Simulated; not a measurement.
The calculation's input:

```
crystal:
  lattice:
    - [4.600205776, 0.0, 0.0]
    - [-2.300102888, 3.9838950647, 0.0]
    - [0.0, 0.0, 7.831278]
  atoms:
    - { symbol: Li, position: [0.66666667, 0.33333333, 0.366661] }
    - { symbol: Sr, position: [0.33333333, 0.66666667, 0.026229] }
    - { symbol: Al, position: [0.0, 0.0, 0.603317] }
    - { symbol: Sb, position: [0.0, 0.0, 0.266913] }
    - { symbol: Sb, position: [0.66666667, 0.33333333, 0.73688] }
basis:
  ecutwfc: 500
  fft_grid_basis: typed
kpoints:
  mp_grid: { grid: [9, 9, 6] }
hamiltonian:
  xc: r2scan
  pseudopotentials: { kind: paw }
scf:
  occupations: { method: gaussian, width: 0.05 }
output:
  forces: true
  stress: true
  eigenvalues: true
  bader: true
  write_density: true
  volumetric_format: npy
  elf: true
```

Launched as:

```sh
dft run input.yaml --threads 2 --pin off --max-ram 4096MiB --backend cpu --events-out ev --progress --plain --runs-dir out
```

The picture shows the conventional cell (a = 4.60 Å, b = 4.60 Å, c = 7.83 Å, α = 90.00°, β = 90.00°, γ = 120.00°).

Space group P3m1. The cell comes from a database of computed structures, not from a measurement.

All numbers below come from an electronic-structure code, DFT r2SCAN, scalar-relativistic, plane waves, PAW.

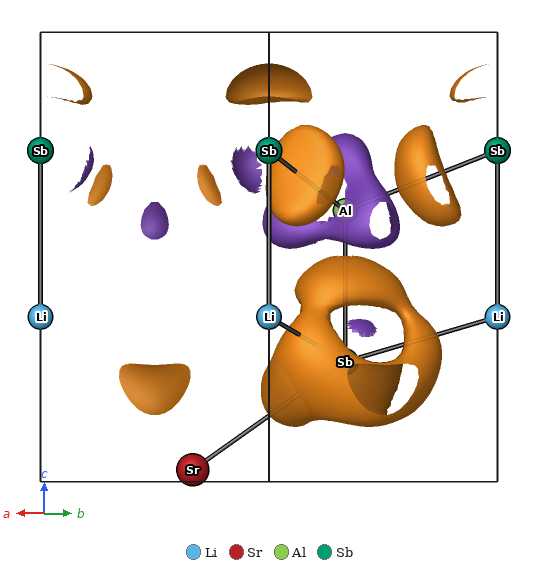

SrLiAlSb$_{2}$. Deformation density (self-consistent density less superposed neutral spherical atoms): orange surfaces at +0.03 and purple ones at −0.03 e/Å³, in the conventional cell seen along [110] (the regions close to the nuclei are left out). Cores are masked to 0.8 Å (Li), 1.0 Å (Sr), 0.8 Å (Al) and 0.9 Å (Sb).

Core electrons are frozen (PAW), so the fields are smoothed inside the atomic spheres.

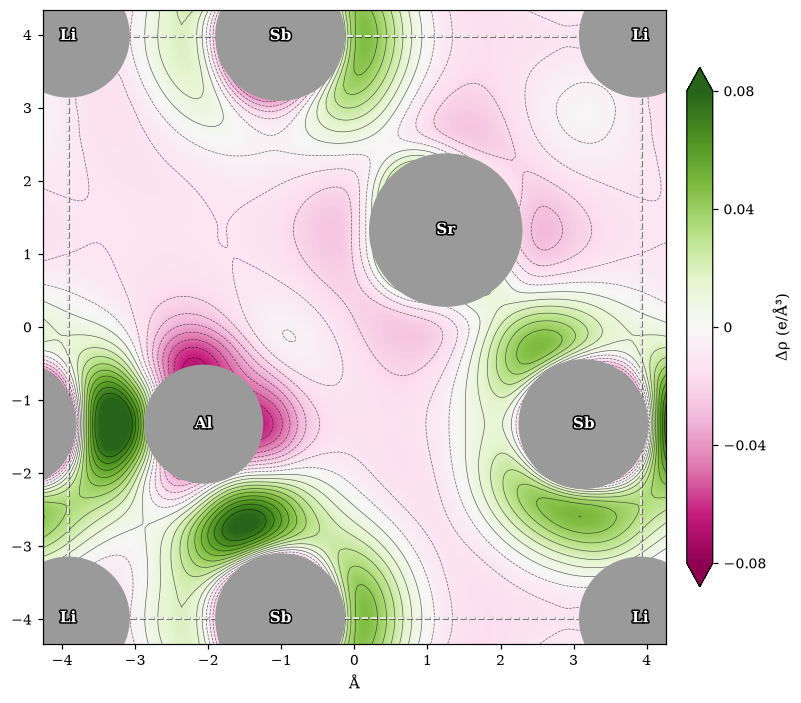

Second picture: a map on the (110) plane of the conventional cell, with grey discs over the atomic cores.

Question: Read the map: where is density gained and where lost?

Answer: Al–Sb (2.63 Å): Δρ is +0.09 e/Å³ at the midpoint, where it peaks: bond charge of a polar bond.
- Li–Sb (2.77 Å): Δρ is +0.04 e/Å³ at the midpoint.
- Sb–Sr (3.26 Å): Δρ is +0.03 e/Å³ at the midpoint.
- Over the whole cell, outside the masked cores, the largest gain, 0.1 e/Å³, lies 1.2 Å from an aluminium nucleus and 1.5 Å from an antimony one, and the largest loss, 0.06 e/Å³, lies 0.9 Å from an aluminium nucleus.
- The rearranged charge, half the integral of |Δρ|, is about 0.24 e an atom.
- Bader charges: Li +0.86, Sr +1.42, Al +1.53 and Sb −2.03 to −1.79 e.

Run time: the run behind this (5 atoms in its input) needed 88 s on 2 threads of Arm Neoverse N1, with a peak memory of 0.76 GiB. The host was shared, so the time is rough. The program was a development build.
